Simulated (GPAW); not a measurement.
# Cost against accuracy in the optics of NbC (Niobocarbide)

Settings are changed, step by step, from a base run on NbC (Niobocarbide).

Main program and level: GPAW 26.7.0; DFT, PBE, plane-wave PAW (GPAW data sets), scalar-relativistic, RPA, optical limit.

## Step 1: Starting point

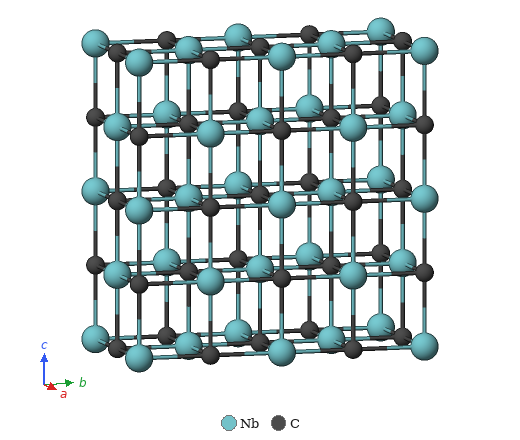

Start, viewed slightly off an axis; niobium teal, carbon dark grey. 1×2×2 cells are drawn. This picture shows the conventional cell, with its axes. Some periodic images of atoms are drawn too.

## Step 2: Ground state

The self-consistent density comes first; it also tells whether there is a gap, which decides the occupations and the need for a Drude term.

This step: DFT, PBE, plane-wave PAW (GPAW data sets), scalar-relativistic, ground state (GPAW 26.7.0).

File gs.py:

```python
from ase import Atoms
from ase.dft.bandgap import bandgap
from gpaw import GPAW, PW, FermiDirac

atoms = Atoms(['Nb', 'C'],
              cell=[[0.000000000000, 2.234550000000, 2.234550000000],
                    [2.234550000000, 0.000000000000, 2.234550000000],
                    [2.234550000000, 2.234550000000, 0.000000000000]],
              scaled_positions=[[0.000000000000, 0.000000000000, 0.000000000000],
                                [0.500000000000, 0.500000000000, 0.500000000000]],
              pbc=[True, True, True])
atoms.calc = GPAW(mode=PW(450), xc='PBE', kpts={'size': (9, 9, 9), 'gamma': True},
                  occupations=FermiDirac(0.05), maxiter=150, txt='gs.txt')
print('energy (eV)', atoms.get_potential_energy())
print('Fermi level (eV)', atoms.calc.get_fermi_level())
print('valence electrons', atoms.calc.get_number_of_electrons())
print('gap (eV)', bandgap(atoms.calc, output=None)[0])
print('direct gap (eV)', bandgap(atoms.calc, direct=True, output=None)[0])
atoms.calc.write('gs.gpw')
```

Launch:

```console
$ OMP_NUM_THREADS=1 python gs.py
```

Numbers of over 12 decimals in the logs are rounded to 6 here.

Output:

```text
__  _  _
 | _ |_)|_||  |
 |__||  | ||/\| - 26.7.0

Versions:
  Python: 3.12.14
  ASE:    3.29.0
  Numpy:  2.5.5
  Scipy:  1.18.1
  Libxc:  7.0.0

Input parameters:
  mode=PW(ecut=450.000000),
  kpts=MonkhorstPack(size=(9, 9, 9), gamma=True),
  maxiter=150,
  occupations=Occupations(name='fermi-dirac', width=0.05, fixmagmom=False),
  xc=XC(name='PBE')

Diagonalizing LCAO Hamiltonian
Converting LCAO to pw mode

[...]
| band index |      eig [eV] | occ [0-2] |
|          0 |       -42.464 |     2.000 |
|        ... |               |           |
|          3 |       -18.215 |     2.000 |
|          4 |        -0.142 |     2.000 |
[...]
|         13 |        20.897 |     0.000 |
|         14 |        35.434 |     0.000 |

No gap
No difference between direct/indirect transitions

--- standard output ---
energy (eV) -20.673483
Fermi level (eV) 13.275596
valence electrons 17.0
gap (eV) 0.0
direct gap (eV) 0.0
[key lines of the parts left out:]
Converged in 9 steps
Free energy:     -20.679955
dipole moment: (-16.367414, -16.367414, -16.367414)  # |e|*Ang
```

Elapsed: 5.7 s, on 1 thread of Arm Neoverse V2, shared host; peak memory 0.12 GiB.

This step gave:

```
energy       : -20.67 eV
Fermi energy : 13.28 eV
electrons    : 17
```

There are states at the Fermi level within the smearing, so the occupations stay smeared and the carriers get a Drude term.

## Step 3: Bands for the response

The response needs many more empty bands than the density does.

This step: DFT, PBE, plane-wave PAW (GPAW data sets), scalar-relativistic, bands at fixed density (GPAW 26.7.0).

File nscf.py:

```python
from ase.dft.bandgap import bandgap
from gpaw import GPAW, FermiDirac

calc = GPAW('gs.gpw').fixed_density(kpts={'size': (24, 24, 24), 'gamma': True}, nbands=29, convergence={'bands': 23},
                                    occupations=FermiDirac(0.05), txt='nscf.txt')
print('gap (eV)', bandgap(calc, output=None)[0])
print('direct gap (eV)', bandgap(calc, direct=True, output=None)[0])
print('top band over the Fermi level (eV)', min(calc.get_eigenvalues(kpt=k)[22] for k in range(len(calc.get_ibz_k_points()))) - calc.get_fermi_level())
calc.write('full.gpw', mode='all')
```

Launch:

```console
$ OMP_NUM_THREADS=1 python nscf.py
```

Output:

```text
Diagonalizing LCAO Hamiltonian
Converting LCAO to pw mode
convergence criteria:
- Maximum integral of absolute [eigenst]ate change: 4e-08 eV^2 / valence electron
maximum number of iterations: 150

SCF iterations
|iter     |      energy | eigst |  dens |
|iter:   1||             | +2.65 |       |
|iter:   2||             | +0.66 |       |
|iter:   3||             | -1.35 |       |
|iter:   4||             | -3.12 |       |
|iter:   5||             | -5.10 |       |
|iter:   6||             | -6.72 |       |
|iter:   7||             | -7.86c|       |
SCF steps: 7
  __  _  _
 | _ |_)|_||  |
 |__||  | ||/\| - 26.7.0

Versions:
  Python: 3.12.14
  ASE:    3.29.0
  Numpy:  2.5.5
  Scipy:  1.18.1
  Libxc:  7.0.0

Input parameters:
  mode=PW(ecut=450.000000),
  convergence={'bands': 23},
  gpts=array([16, 16, 16]),
  kpts=MonkhorstPack(size=(24, 24, 24), gamma=True),
  maxiter=150,
  nbands=29,
  occupations=Occupations(name='fermi-dirac', width=0.05, fixmagmom=False),
  parallel={},
  xc=XC(name='PBE')

--- standard output ---
gap (eV) 0.0
direct gap (eV) 0.0
top band over the Fermi level (eV) 27.919225
```

The job ended after 61 s (1 thread; peak memory 0.28 GiB).

## Step 4: Dielectric function, RPA

Transitions between filled and empty bands, summed over the zone, give the optical response, so mesh, band count and broadening shape it.

The induced potential is part of this response.

This step: DFT, PBE, plane-wave PAW (GPAW data sets), scalar-relativistic, RPA, optical limit (GPAW 26.7.0).

File df.py:

```python
from gpaw.response.df import DielectricFunction

df = DielectricFunction('full.gpw', frequencies={'type': 'nonlinear', 'domega0': 0.03, 'omega2': 8},
                        ecut=50,
                        eta=0.1,
                        nbands=23,
                        rate=0.1,
                        txt='df.txt')
for direction in ['x']:
    df.get_dielectric_function(xc='RPA', direction=direction, filename=f'df_{direction}.csv')
```

Launch:

```console
$ OMP_NUM_THREADS=1 python df.py
```

Output:

```text
Using integrator: PointIntegrator
NonLinearFrequencyDescriptor(from 0.000 to 89.005 eV, 530 points)
Nonperiodic BCs:  [False False False]
Using integrator: PointIntegrator
NonLinearFrequencyDescriptor(from 0.000 to 89.005 eV, 530 points)
Nonperiodic BCs:  [False False False]
Using integrator: PointIntegrator

Calculating chi0 body with:
    Ground state adapter containing:
    Number of spins: 1
    Number of kpoints: 13824
    Number of irreducible kpoints: 413
    Number of completely occupied states: 8
    Number of partially occupied states: 13

[...]
Integral kind: spectral function wings

Calculating drude chi0 with:
    Number of frequency points:530
    Plasma frequency decay rate: 0.1 eV

    Ground state adapter containing:
    Number of spins: 1
    Number of kpoints: 13824
    Number of irreducible kpoints: 413
    Number of completely occupied states: 8
    Number of partially occupied states: 13

Symmetries of q_c:
    Direct symmetries (Uq -> q): 48
    Indirect symmetries (TUq -> q): 0
In total 48 allowed symmetries.

413 groups of equivalent kpoints. 97.012442% reduction.

Integral kind: intraband
Plasma frequency:
[[6.63-0.j 0.  +0.j 0.  +0.j]
 [0.  +0.j 6.63-0.j 0.  +0.j]
 [0.  +0.j 0.  +0.j 6.63-0.j]]
```

Elapsed: 19 s, on 1 thread; peak memory 0.24 GiB.

Read-outs, printed or worked out from the files:

| Item | Value |
| --- | --- |
| main peak of the optical conductivity above 1 eV, first axis | 7.682 eV |

The Im ε, E ∥ x has structure finer than the step of the table below, so its rows give means over 1 eV, whole bins alone (the curve runs from 0.305 to 19.9 eV). Peaks (eV: height): 3.6: 16.1, 4.4: 15.2, 7.7: 12.6.

Table of Im ε, E ∥ x by photon energy; means over each step:

```
photon energy (eV)  Im ε, E ∥ x
                 1         26.2
                 2         9.33
                 3         10.5
                 4         14.5
                 5         11.8
                 6         10.5
                 7         7.65
                 8         7.71
                 9         4.19
                10         4.47
                11         3.72
                12         3.25
                13         2.18
                14         1.94
                15         1.34
                16        0.947
                17         1.05
                18         1.55
                19         1.19
```

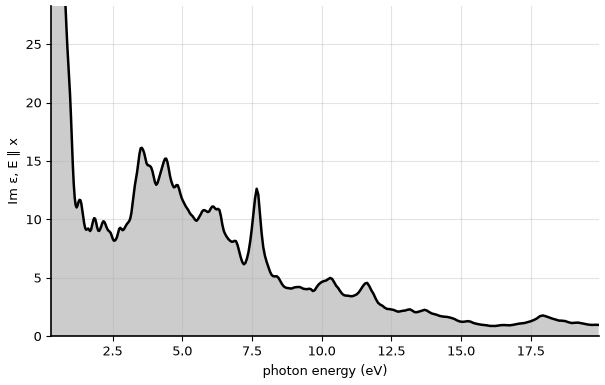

Im ε, E ∥ x against photon energy.

## Step 5: Fewer bands

The geometry of step 4 again, with the band count changed.

How many empty bands does the window need?

df.py: that of step 4 with these lines changed.

```diff
@@ -5,3 +5,3 @@
                         eta=0.1,
-                        nbands=23,
+                        nbands=13,
                         rate=0.1,
```

Launch:

```console
$ OMP_NUM_THREADS=1 python df.py
```

Output:

```text
Using integrator: PointIntegrator
NonLinearFrequencyDescriptor(from 0.000 to 64.819 eV, 497 points)
Nonperiodic BCs:  [False False False]
Using integrator: PointIntegrator
NonLinearFrequencyDescriptor(from 0.000 to 64.819 eV, 497 points)
Nonperiodic BCs:  [False False False]
Using integrator: PointIntegrator

Calculating chi0 body with:
    Ground state adapter containing:
    Number of spins: 1
    Number of kpoints: 13824
    Number of irreducible kpoints: 413
    Number of completely occupied states: 8
    Number of partially occupied states: 13

[...]
Integral kind: spectral function wings

Calculating drude chi0 with:
    Number of frequency points:497
    Plasma frequency decay rate: 0.1 eV

    Ground state adapter containing:
    Number of spins: 1
    Number of kpoints: 13824
    Number of irreducible kpoints: 413
    Number of completely occupied states: 8
    Number of partially occupied states: 13

Symmetries of q_c:
    Direct symmetries (Uq -> q): 48
    Indirect symmetries (TUq -> q): 0
In total 48 allowed symmetries.

413 groups of equivalent kpoints. 97.012442% reduction.

Integral kind: intraband
Plasma frequency:
[[6.63-0.j 0.  +0.j 0.  +0.j]
 [0.  +0.j 6.63-0.j 0.  +0.j]
 [0.  +0.j 0.  +0.j 6.63-0.j]]
```

Run time: 13 s. Hardware: 1 thread; peak memory 0.24 GiB.

The runs together. Im ε against photon energy; read off at these points:

```
photon energy (eV)  base run  fewer bands
               2.0      9.03         9.02
               3.6      15.9         16.0
               4.0      13.4         13.5
               4.4      15.2         15.3
               6.0      10.8         10.8
               7.7      12.4         12.2
               8.0      6.60         6.48
              10.0      4.63         4.45
              12.0      2.96         2.15
              14.0      1.92            -
              16.0     0.898            -
              18.0      1.73            -
```

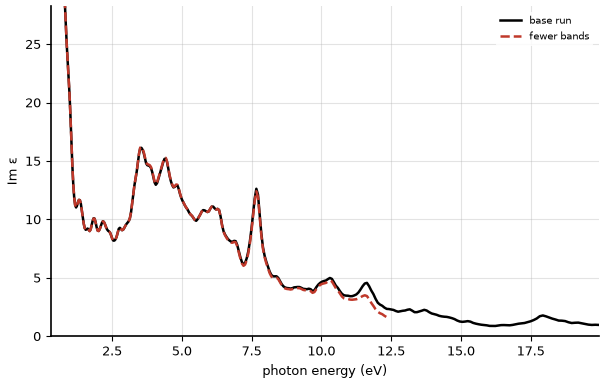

Im ε, plotted against photon energy.

The conductivity's main peak above 1 eV stays at 7.68 eV, at about the same cost with the bands' step included (this step alone took 13 s, against 19 s).

## Step 6: Tetrahedron sum

Tetrahedron integration interpolates energies linearly between mesh points.

df.py: that of step 5 with these lines changed.

```diff
@@ -5,3 +5,4 @@
                         eta=0.1,
-                        nbands=13,
+                        nbands=23,
+                        integrationmode='tetrahedron integration',
                         rate=0.1,
```

Launch:

```console
$ OMP_NUM_THREADS=1 python df.py
```

Output:

```text
Using integrator: TetrahedronIntegrator
NonLinearFrequencyDescriptor(from 0.000 to 89.005 eV, 530 points)
Nonperiodic BCs:  [False False False]
Using integrator: TetrahedronIntegrator
NonLinearFrequencyDescriptor(from 0.000 to 89.005 eV, 530 points)
Nonperiodic BCs:  [False False False]
Using integrator: TetrahedronIntegrator

Calculating chi0 body with:
    Ground state adapter containing:
    Number of spins: 1
    Number of kpoints: 13824
    Number of irreducible kpoints: 413
    Number of completely occupied states: 8
    Number of partially occupied states: 13

[...]
In total 48 allowed symmetries.

413 groups of equivalent kpoints. 97.012442% reduction.

Calculating drude chi0 with:
    Number of frequency points:530
    Plasma frequency decay rate: 0.1 eV

    Ground state adapter containing:
    Number of spins: 1
    Number of kpoints: 13824
    Number of irreducible kpoints: 413
    Number of completely occupied states: 8
    Number of partially occupied states: 13

Symmetries of q_c:
    Direct symmetries (Uq -> q): 48
    Indirect symmetries (TUq -> q): 0
In total 48 allowed symmetries.

413 groups of equivalent kpoints. 97.012442% reduction.

Plasma frequency:
[[6.79-0.j 0.  +0.j 0.  -0.j]
 [0.  -0.j 6.79-0.j 0.  +0.j]
 [0.  +0.j 0.  +0.j 6.79-0.j]]
```

It took 24 s on 1 thread; peak memory 0.26 GiB.

Read-outs, printed or worked out from the files:

| Quantity | Value |
| --- | --- |
| main peak of the optical conductivity above 1 eV, first axis | 7.679 eV |

The tetrahedron sum gives smoother curves; where it departs from the point sum, at least one of the two isn't converged on this mesh.

The Im ε has structure finer than the step of the table below, so its rows give means over 1 eV, whole bins alone (the curve runs from 0.305 to 19.9 eV). Peaks (eV: height): base run 3.6: 16.1, 4.4: 15.2, 7.7: 12.6; tetrahedron sum 3.6: 16.3, 7.7: 12.2.

The runs together. Table of Im ε by photon energy; means over each step:

```
photon energy (eV)  base run  tetrahedron sum
                 1      26.2             29.3
                 2      9.33             9.93
                 3      10.5             10.5
                 4      14.5             14.4
                 5      11.8             12.1
                 6      10.5             10.6
                 7      7.65             7.65
                 8      7.71             7.49
                 9      4.19             4.21
                10      4.47             4.47
                11      3.72             3.81
                12      3.25             3.20
                13      2.18             2.19
                14      1.94             1.96
                15      1.34             1.34
                16     0.947            0.951
                17      1.05             1.06
                18      1.55             1.54
                19      1.19             1.17
```

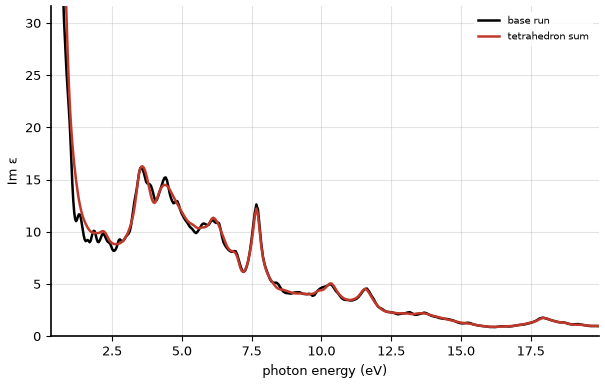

Im ε, plotted against photon energy.

The conductivity's main peak above 1 eV stays at 7.68 eV, at about the same cost with the bands' step included (this step alone took 24 s, against 19 s).

## Step 7: One more variant

In this try the input is made faulty on purpose, to show what that does.

df.py: that of step 6 with these lines changed.

```diff
@@ -5,4 +5,3 @@
                         eta=0.1,
-                        nbands=23,
-                        integrationmode='tetrahedron integration',
+                        nbands=10,
                         rate=0.1,
```

Launch:

```console
$ OMP_NUM_THREADS=1 python df.py
```

Output:

```text
Using integrator: PointIntegrator
NonLinearFrequencyDescriptor(from 0.000 to 58.991 eV, 486 points)
Nonperiodic BCs:  [False False False]
Using integrator: PointIntegrator
NonLinearFrequencyDescriptor(from 0.000 to 58.991 eV, 486 points)
Nonperiodic BCs:  [False False False]
Using integrator: PointIntegrator

Calculating chi0 body with:
    Ground state adapter containing:
    Number of spins: 1
    Number of kpoints: 13824
    Number of irreducible kpoints: 413
    Number of completely occupied states: 8
    Number of partially occupied states: 13

    Linear response parametrization:
    q_c: [0.0, 0.0, 0.0]
    Number of frequency points: 486
    Planewave cutoff: 50.0
    Number of bands: 10
    Number of planewaves: 15
    Broadening (eta): 0.1

Integrating chi0 body.

Symmetries of q_c:
    Direct symmetries (Uq -> q): 48
    Indirect symmetries (TUq -> q): 0
In total 48 allowed symmetries.

413 groups of equivalent kpoints. 97.012442% reduction.

Integral kind: spectral function

Calculating chi0 optical extensions with:
    Ground state adapter containing:
    Number of spins: 1
    Number of kpoints: 13824
    Number of irreducible kpoints: 413
    Number of completely occupied states: 8
    Number of partially occupied states: 13

    Linear response parametrization:
    Number of frequency points: 486
    Planewave cutoff: 50.0
    Number of bands: 10
    Number of planewaves: 15
    Broadening (eta): 0.1
Integrating chi0 head and wings.

Symmetries of q_c:
    Direct symmetries (Uq -> q): 48
    Indirect symmetries (TUq -> q): 0
In total 48 allowed symmetries.

413 groups of equivalent kpoints. 97.012442% reduction.

Integral kind: spectral function wings

Calculating drude chi0 with:
    Number of frequency points:486
    Plasma frequency decay rate: 0.1 eV

    Ground state adapter containing:
    Number of spins: 1
    Number of kpoints: 13824
    Number of irreducible kpoints: 413
    Number of completely occupied states: 8
    Number of partially occupied states: 13

Symmetries of q_c:
    Direct symmetries (Uq -> q): 48
    Indirect symmetries (TUq -> q): 0
In total 48 allowed symmetries.

413 groups of equivalent kpoints. 97.012442% reduction.

Integral kind: intraband
Plasma frequency:
[[6.63-0.j 0.  +0.j 0.  +0.j]
 [0.  +0.j 6.63-0.j 0.  +0.j]
 [0.  +0.j 0.  +0.j 6.63-0.j]]
```

Wall time 11 s (1 thread); peak memory 0.24 GiB.

The run finished. A setting was moved off its sound value on purpose, so it serves as a test and not as the result.

The fault put into the input: too few bands in the response.

The cure is to go back to the base run's input.

The conductivity's main peak above 1 eV, at 7.68 eV before, now lies at 6.11 eV, at about the same cost with the bands' step included (this step alone took 11 s, against 19 s).

The Im ε has structure finer than the step of the table below, so its rows give means over 2 eV, whole bins alone (the curve runs from 0.305 to 19.9 eV). Peaks (eV: height): sound run 3.6: 16.1, 4.4: 15.2, 7.7: 12.6; this run 3.5: 12.4, 6.1: 8.69.

The runs together. Im ε against photon energy; means over each step:

```
photon energy (eV)  sound run  this run
                 2       9.95      6.22
                 4       13.5      8.78
                 6       10.0      7.29
                 8       6.68     0.895
                10       4.21    0.0849
                12       3.09     0.404
                14       1.88     0.187
                16       1.02    0.0142
                18       1.37   0.00825
```

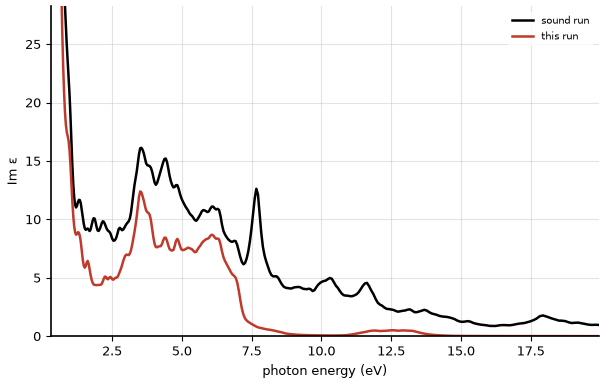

Im ε, plotted against photon energy.

## Step 8: Broadening, 0.3 eV

The broadening is typed; it stands in for lifetimes and for the finite mesh, and it sets peak heights.

df.py: that of step 7 with these lines changed.

```diff
@@ -4,4 +4,4 @@
                         ecut=50,
-                        eta=0.1,
-                        nbands=10,
+                        eta=0.3,
+                        nbands=23,
                         rate=0.1,
```

Launch:

```console
$ OMP_NUM_THREADS=1 python df.py
```

Output:

```text
Using integrator: PointIntegrator
NonLinearFrequencyDescriptor(from 0.000 to 89.005 eV, 530 points)
Nonperiodic BCs:  [False False False]
Using integrator: PointIntegrator
NonLinearFrequencyDescriptor(from 0.000 to 89.005 eV, 530 points)
Nonperiodic BCs:  [False False False]
Using integrator: PointIntegrator

Calculating chi0 body with:
    Ground state adapter containing:
    Number of spins: 1
    Number of kpoints: 13824
    Number of irreducible kpoints: 413
    Number of completely occupied states: 8
    Number of partially occupied states: 13

[...]
Integral kind: spectral function wings

Calculating drude chi0 with:
    Number of frequency points:530
    Plasma frequency decay rate: 0.1 eV

    Ground state adapter containing:
    Number of spins: 1
    Number of kpoints: 13824
    Number of irreducible kpoints: 413
    Number of completely occupied states: 8
    Number of partially occupied states: 13

Symmetries of q_c:
    Direct symmetries (Uq -> q): 48
    Indirect symmetries (TUq -> q): 0
In total 48 allowed symmetries.

413 groups of equivalent kpoints. 97.012442% reduction.

Integral kind: intraband
Plasma frequency:
[[6.63-0.j 0.  +0.j 0.  +0.j]
 [0.  +0.j 6.63-0.j 0.  +0.j]
 [0.  +0.j 0.  +0.j 6.63-0.j]]
```

Elapsed: 19 s, on 1 thread; peak memory 0.24 GiB.

Read-outs, printed or worked out from the files:

- main peak of the optical conductivity above 1 eV, first axis: 7.675 eV

(Continued in part 2 of 2.)

[Machine, clock and banner lines and Python warnings are left out of the logs.]

[Logs are printed without paths, hosts, clocks, repeated set-up lines and the standing remarks that a program may print on its own settings, such as how far it seeks lower states.]

[Hosts, paths, dates, database ids (printed as entryN), source tags and the programs' standing remarks are cut or masked in the printed files.]
